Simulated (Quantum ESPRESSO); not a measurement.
# How volume changes the magnetism of Mn₃ZnC

Mn₃ZnC in the cubic space group Pm3̄m, with a = 3.876 Å. Two magnetic states were followed over a range of volumes, calculated in Quantum ESPRESSO with the PBE functional (a plane-wave cutoff of 544 eV and 8 × 8 × 8 k-points); the cell was scaled and nothing relaxed.

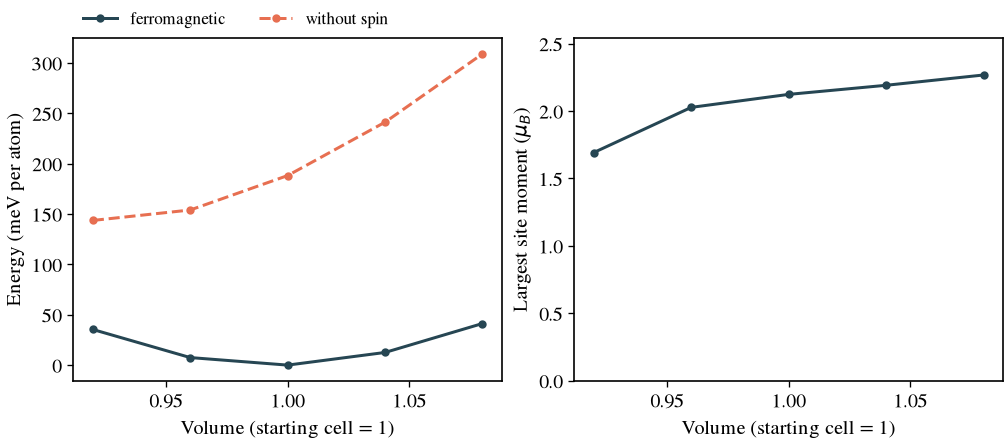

Of the states tried, the ferromagnetic one is lowest at every volume. In the ferromagnetic state the largest moment grows from 1.69 to 2.27 μB as the cell expands from 0.92 to 1.08. This is the order of the calculation; it isn't set against experiment here. The cell is a computed one from the Materials Project, not a measured one.

Wall times in the study that this comes from, which may hold more runs than are used here (Quantum ESPRESSO's pw.x, Mn3ZnC, 5 atoms, k-mesh 8×8×8, cutoff 544.2 eV), all on 2 MPI ranks of Intel Xeon 6975P-C (Granite Rapids), shared host:

| run | level | runs | wall time |
| --- | --- | --- | --- |
| SCF | PBE, spin-polarised | 9 | 38 s to 4.2 min each |
| SCF | PBE | 5 | 16 to 24 s each |
| SCF (not converged) | PBE, spin-polarised | 1 | 16 min |

[This study's Quantum ESPRESSO runs used version 7.5.]
